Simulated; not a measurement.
# GeNH₂ (quartet): one geometry, many settings at distance Ge1–N2 = 6.276 Å

What do other methods and options give for GeNH₂ (quartet) at this geometry, and how long do they take?

Computed with an electronic-structure code, Gaussian basis. Level: the settings change from run to run.

31 further runs of the same task are left out: 6 for a known fault of the program, 18 that didn't finish, 7 set aside as unsound or not needed.

**1. The geometry**

The geometry derives from a PBE0/def2-TZVP stationary point (not a proven minimum). One bond is set to the value named and the two fragments are kept rigid. No spin-orbit coupling is included. The filled d shell of Ge may be among the frozen orbitals whatever the setting's name suggests; the logs give the count.

4 atoms, charge 0, spin multiplicity 4.

Atoms are counted from 1 here; the program's logs count them from 0.

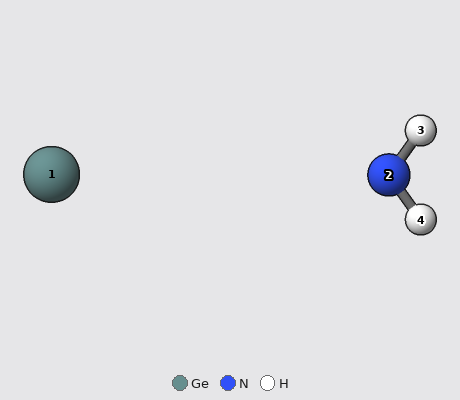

The geometry (germanium teal, nitrogen blue, hydrogen white); atoms are numbered from 1 in the order of the file.

**2. MP2 on UHF/cc-pVDZ**

in.yaml

```yaml
crystal:
  periodic: [false, false, false]
  atoms:
    - {symbol: Ge, position_ang: [0.000000, 0.000000, 5.003958]}
    - {symbol: N, position_ang: [0.000000, 0.000000, -1.272042]}
    - {symbol: H, position_ang: [0.000000, 0.830871, -1.865958]}
    - {symbol: H, position_ang: [0.000000, -0.830871, -1.865958]}
basis:
  gaussian: {orbitals: cc-pVDZ}
magnetization: {spin_polarized: true, initial_magnetization: 3}
correlation: {method: mp2, electrons: all}
```

The run is started by

```console
$ dft run in.yaml --threads 1 --pin off --events-out ev --progress --plain --max-ram 2393MiB
```

Standard output:

```text
Functional definition: HF
  name "HF"
  cite "Fock, Z. Phys. 61, 126 (1930) doi:10.1007/BF01340294"
  parent pbe
  exchange = exact_x
  correlation = 0
553 factors; integrals over basis functions are off by at most 1.3e-3 eV
mean field evaluation 1: about -57982.7826 eV, gradient 1.2e1 eV
mean field evaluation 2: about -57982.7824 eV, gradient 1.2e1 eV
mean field evaluation 4: about -57983.5787 eV, gradient 1.2e0 eV
mean field evaluation 8: about -57983.5906 eV, gradient 1.0e-2 eV
mean field evaluation 16: about -57983.5903 eV, gradient 4.0e-1 eV
mean field evaluation 32: about -57983.6100 eV, gradient 1.4e-8 eV
mean field evaluation 64: about -57983.6099 eV, gradient 2.3e-2 eV
mean field evaluation 96: about -57983.6098 eV, gradient 3.0e-2 eV
mean field -57983.60995894 eV, -2130.8583632885 hartree, gradient 2.3e-9 eV, S^2 3.766657; 12 other end points of the search recorded, 0 dependent functions left out
reference -57983.60995894 eV, -2130.8583632885 hartree; 22, 19 occupied and 29, 32 virtual orbitals, 553 factors
second order -5.66930479 eV of doubles, -0.00000000 eV of singles
Total energy: -57989.27926373 eV, -2131.0667063968 hartree
```

Run time: 3.2 s. Hardware: 1 thread of Arm Neoverse V1, shared host.

From the report: ⟨S²⟩ of the determinant 3.767 (pure quartet: 3.75).

**3. NEVPT4(SD)(11,7)/STO-3G**

in.yaml: that of step 2 with these lines changed.

```diff
@@ -8,4 +8,4 @@
 basis:
-  gaussian: {orbitals: cc-pVDZ}
-magnetization: {spin_polarized: true, initial_magnetization: 3}
-correlation: {method: mp2, electrons: all}
+  gaussian: {orbitals: STO-3G}
+magnetization: {spin_polarized: false, initial_magnetization: 3}
+correlation: {method: fic_nevpt4_sd, electrons: outside_noble_gas, active_space: {window: {electrons: 11, orbitals: 7}}}
```

The command is unchanged.

Standard output:

```text
Functional definition: HF
  name "HF"
  cite "Fock, Z. Phys. 61, 126 (1930) doi:10.1007/BF01340294"
  parent pbe
  exchange = exact_x
  correlation = 0
252 factors; integrals over basis functions are off by at most 2.6e-5 eV
mean field evaluation 1: about -57319.7292 eV, gradient 7.3e0 eV
mean field evaluation 2: about -57319.7453 eV, gradient 7.3e0 eV
mean field evaluation 4: about -57319.9171 eV, gradient 2.5e-1 eV
mean field evaluation 8: about -57319.9174 eV, gradient 2.0e-6 eV
mean field evaluation 16: about -57319.9279 eV, gradient 7.5e-2 eV
mean field evaluation 32: about -57319.9174 eV, gradient 8.1e-4 eV
mean field evaluation 64: about -57319.9282 eV, gradient 9.4e-3 eV
mean field -57319.92822740 eV, -2106.4685095142 hartree, gradient 1.9e-6 eV, S^2 3.750000; 12 other end points of the search recorded, 0 dependent functions left out
reference -57319.92822740 eV, -2106.4685095142 hartree; 22, 19 occupied and 3, 6 virtual orbitals, 252 factors
state -57319.92823983 eV, -2106.4685099710 hartree
state -57319.92823983 eV, -2106.4685099710 hartree; corrected -57321.38100253 eV, -2106.5218980156 hartree
Total energy: -57321.38100253 eV, -2106.5218980156 hartree
```

Run time: 1.5 s. Hardware: 1 thread of Arm Neoverse V1, shared host.

From the report: 8 determinants; active occupations 2.00, 2.00, 2.00, 2.00, 1.00, 1.00, 1.00.

**4. CISD/cc-pVDZ**

in.yaml: that of step 3 with these lines changed.

```diff
@@ -8,4 +8,5 @@
 basis:
-  gaussian: {orbitals: STO-3G}
+  gaussian: {orbitals: cc-pVDZ}
 magnetization: {spin_polarized: false, initial_magnetization: 3}
-correlation: {method: fic_nevpt4_sd, electrons: outside_noble_gas, active_space: {window: {electrons: 11, orbitals: 7}}}
+correlation: {active_space: {ras: {orbitals: [4, 3, 29], electrons: 11, max_holes: 2, max_particles: 2}, fixed_orbitals: true}}
+accuracy: high
```

Same command.

Standard output:

```text
Functional definition: HF
  name "HF"
  cite "Fock, Z. Phys. 61, 126 (1930) doi:10.1007/BF01340294"
  parent pbe
  exchange = exact_x
  correlation = 0
906 factors; integrals over basis functions are off by at most 9.2e-9 eV
mean field evaluation 1: about -57982.6509 eV, gradient 1.5e1 eV
mean field evaluation 2: about -57982.6735 eV, gradient 1.5e1 eV
mean field evaluation 4: about -57983.3746 eV, gradient 1.4e0 eV
mean field evaluation 8: about -57983.3817 eV, gradient 1.5e-3 eV
mean field evaluation 16: about -57983.3835 eV, gradient 1.2e-1 eV
mean field evaluation 32: about -57983.4014 eV, gradient 2.7e-6 eV
mean field evaluation 64: about -57983.3924 eV, gradient 1.3e-1 eV
mean field evaluation 96: about -57983.3931 eV, gradient 1.3e-1 eV
mean field evaluation 128: about -57983.3974 eV, gradient 5.6e-1 eV
mean field -57983.40135446 eV, -2130.8506972153 hartree, gradient 1.4e-8 eV, S^2 3.750000; 12 other end points of the search recorded, 0 dependent functions left out
reference -57983.40135446 eV, -2130.8506972153 hartree; 22, 19 occupied and 29, 32 virtual orbitals, 906 factors
state -57989.12246323 eV, -2131.0609440848 hartree
Total energy: -57989.12246323 eV, -2131.0609440848 hartree
```

Run time: 8.5 s. Hardware: 1 thread of Arm Neoverse V1, shared host.

From the report: 46,333 determinants.

**5. MRCISD+Q(relaxed)(11,8)/STO-3G**

in.yaml: that of step 4 with these lines changed.

```diff
@@ -8,5 +8,5 @@
 basis:
-  gaussian: {orbitals: cc-pVDZ}
+  gaussian: {orbitals: STO-3G}
 magnetization: {spin_polarized: false, initial_magnetization: 3}
-correlation: {active_space: {ras: {orbitals: [4, 3, 29], electrons: 11, max_holes: 2, max_particles: 2}, fixed_orbitals: true}}
+correlation: {method: fic_mrcisd_q_relaxed, electrons: outside_noble_gas, active_space: {window: {electrons: 11, orbitals: 8}}}
 accuracy: high
```

The command is unchanged.

Standard output:

```text
Functional definition: HF
  name "HF"
  cite "Fock, Z. Phys. 61, 126 (1930) doi:10.1007/BF01340294"
  parent pbe
  exchange = exact_x
  correlation = 0
275 factors; integrals over basis functions are off by at most 2.2e-8 eV
mean field evaluation 1: about -57319.7169 eV, gradient 7.3e0 eV
mean field evaluation 2: about -57319.7452 eV, gradient 7.3e0 eV
mean field evaluation 4: about -57319.9172 eV, gradient 2.5e-1 eV
mean field evaluation 8: about -57319.9174 eV, gradient 7.3e-8 eV
mean field evaluation 16: about -57319.9230 eV, gradient 3.8e-2 eV
mean field evaluation 32: about -57319.9162 eV, gradient 9.5e-1 eV
mean field evaluation 64: about -57319.9278 eV, gradient 4.3e-2 eV
mean field -57319.92823727 eV, -2106.4685098767 hartree, gradient 4.4e-8 eV, S^2 3.750000; 12 other end points of the search recorded, 0 dependent functions left out
reference -57319.92823727 eV, -2106.4685098767 hartree; 22, 19 occupied and 3, 6 virtual orbitals, 275 factors
state -57320.51224139 eV, -2106.4899716326 hartree
contracted CI cycle   1: correlation 0.00000000 eV, 0.0000000000 hartree, residual 6.34e0 eV
contracted CI cycle   2: correlation -0.97090239 eV, -0.0356800047 hartree, residual 1.71e0 eV
contracted CI cycle   3: correlation -1.03548715 eV, -0.0380534510 hartree, residual 3.86e-1 eV
contracted CI cycle   4: correlation -1.03859936 eV, -0.0381678224 hartree, residual 1.38e-1 eV
contracted CI cycle   5: correlation -1.03902687 eV, -0.0381835332 hartree, residual 4.71e-2 eV
contracted CI cycle   6: correlation -1.03906882 eV, -0.0381850747 hartree, residual 1.44e-2 eV
contracted CI cycle   7: correlation -1.03907249 eV, -0.0381852098 hartree, residual 3.66e-3 eV
contracted CI cycle   8: correlation -1.03907275 eV, -0.0381852191 hartree, residual 1.21e-3 eV
contracted CI cycle   9: correlation -1.03907277 eV, -0.0381852201 hartree, residual 3.78e-4 eV
contracted CI cycle  10: correlation -1.03907278 eV, -0.0381852203 hartree, residual 1.35e-4 eV
contracted CI cycle  11: correlation -1.03907278 eV, -0.0381852203 hartree, residual 9.06e-5 eV
contracted CI cycle  12: correlation -1.03907278 eV, -0.0381852203 hartree, residual 6.85e-5 eV
contracted CI cycle  13: correlation -1.03907278 eV, -0.0381852203 hartree, residual 2.97e-5 eV
state -57320.51224139 eV, -2106.4899716326 hartree; corrected -57321.58601408 eV, -2106.5294320510 hartree
state -57320.28566870 eV, -2106.4816452397 hartree
contracted CI cycle   1: correlation 0.00000000 eV, 0.0000000000 hartree, residual 7.81e0 eV
contracted CI cycle   2: correlation -1.22968869 eV, -0.0451902259 hartree, residual 1.20e0 eV
contracted CI cycle   3: correlation -1.26394393 eV, -0.0464490828 hartree, residual 1.60e-1 eV
contracted CI cycle   4: correlation -1.26457179 eV, -0.0464721563 hartree, residual 3.67e-2 eV
contracted CI cycle   5: correlation -1.26460842 eV, -0.0464735023 hartree, residual 5.39e-3 eV
contracted CI cycle   6: correlation -1.26460920 eV, -0.0464735309 hartree, residual 1.43e-3 eV
contracted CI cycle   7: correlation -1.26460926 eV, -0.0464735332 hartree, residual 5.29e-4 eV
contracted CI cycle   8: correlation -1.26460927 eV, -0.0464735335 hartree, residual 1.19e-4 eV
contracted CI cycle   9: correlation -1.26460927 eV, -0.0464735335 hartree, residual 2.58e-5 eV
contracted CI cycle  10: correlation -1.26460927 eV, -0.0464735335 hartree, residual 9.18e-6 eV
contracted CI cycle  11: correlation -1.26460927 eV, -0.0464735335 hartree, residual 2.85e-6 eV
state -57320.28566870 eV, -2106.4816452397 hartree; corrected -57321.58645681 eV, -2106.5294483210 hartree
state -57320.28566870 eV, -2106.4816452397 hartree; corrected -57321.58645681 eV, -2106.5294483210 hartree
WARN: the results are in doubt because another end's mean lies 0.227 eV lower, and its corrected mean 0.000 eV higher
Total energy: -57321.58645681 eV, -2106.5294483210 hartree
In doubt: another end's mean lies 0.227 eV lower, and its corrected mean 0.000 eV higher
```

Run time: 4.5 s. Hardware: 1 thread of Arm Neoverse V1, shared host.

From the report: 140 determinants; active occupations 2.00, 2.00, 2.00, 1.96, 1.00, 1.00, 1.00, 0.04. The program marks this result as in doubt; its last lines say why.

[end of part 1 of 2]
